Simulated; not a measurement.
# RbCl: how the Seebeck coefficient falls with doping

RbCl in the cubic space group Fm3̄m, a = 6.548 Å. The bands were computed in Quantum ESPRESSO with LDA on 14 × 14 × 14 k-points. The curves assume rigid bands and one relaxation time τ for all carriers.

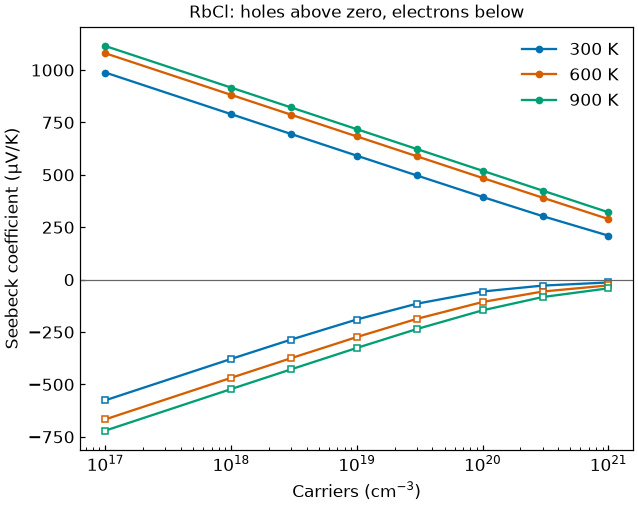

With 10²⁰ carriers per cm³ at 300 K, holes give 394 µV/K and electrons −57 µV/K. The density-of-states masses at 300 K, all valleys counted, are 8.8 m_e for holes and 0.41 m_e for electrons; the heavier side has the larger |S|. From 10²⁰ to 10²¹ cm⁻³ |S| of electrons falls by only 43 µV/K; at the heavier doping the Fermi level lies 0.76 eV inside the band. Heating from 300 to 900 K raises |S| at every doping shown. A crystal with so wide a gap can hardly be doped like this; the curves show what its bands alone would give.

Measured cost of this study's runs, whether or not they are used above (Quantum ESPRESSO's pw.x, LDA, RbCl, 2 atoms, cutoff 58 Ry), all on 4 MPI ranks of Intel Xeon 6975P-C (Granite Rapids), shared host:

| run | k-mesh | dense mesh | wall time |
| --- | --- | --- | --- |
| SCF | 6×6×6 | – | 3.7 s |
| states at fixed density | 14×14×14 | 14×14×14 | 15 s |
| bands at fixed density | – | – | 18 s |

Each time is that of one step. Some steps read the files of earlier runs, which need not all be listed here.

[This study's Quantum ESPRESSO runs used version 7.5.]
